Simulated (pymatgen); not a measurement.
# X-ray and neutron powder patterns of BaFeO₂F

BaFeO₂F in the tetragonal space group P4/mmm, with a = 4.054 Å and c = 4.218 Å (computed by DFT). The two patterns below are simulations from the same structure, for Cu Kα radiation (1.5418 Å) and neutrons of 1.5402 Å (without magnetic scattering). The axis Q = 4π sin θ/λ doesn’t depend on the wavelength, so lines of the same planes stand at the same place.

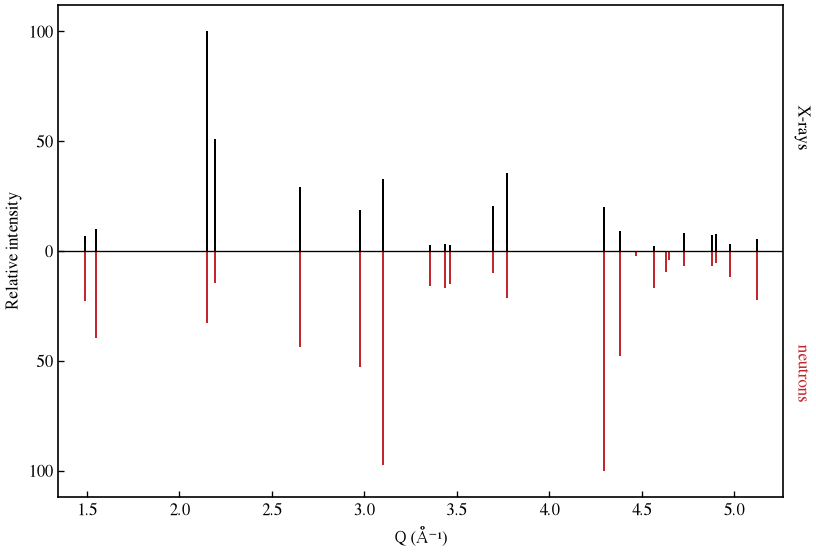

In the range that both cover, (101) (d = 2.923 Å) is the strongest line with X-rays and (202) (d = 1.461 Å) with neutrons. (202) goes from 20 % with X-rays to 100 % with neutrons. (101) goes from 100 % with X-rays to 33 % with neutrons. X-rays scatter from electrons, so Ba with 56 of them outweighs O with 8, and the atoms' scattering falls off towards high Q. Neutrons scatter from nuclei, without such a fall-off, and with scattering lengths that have nothing to do with the number of electrons: 5.1 fm for Ba, 9.4 fm for Fe, 5.7 fm for F and 5.8 fm for O. The X-ray pattern was computed with B factors of 0.4 to 0.8 Å², the neutron pattern with B factors of 0.7 to 1.2 Å². Both patterns are scaled to their strongest line in the range shown; lines under about 2 % are missing. The structure is taken as given: this run doesn't tell whether it is the form that the compound takes at room conditions.

What the underlying runs cost (pymatgen, BaFeO2F), all on 1 thread of Arm Neoverse V2, shared host:

| run | wall time |
| --- | --- |
| X-ray powder pattern | 1.2 s |
| neutron powder pattern | 1.3 s |
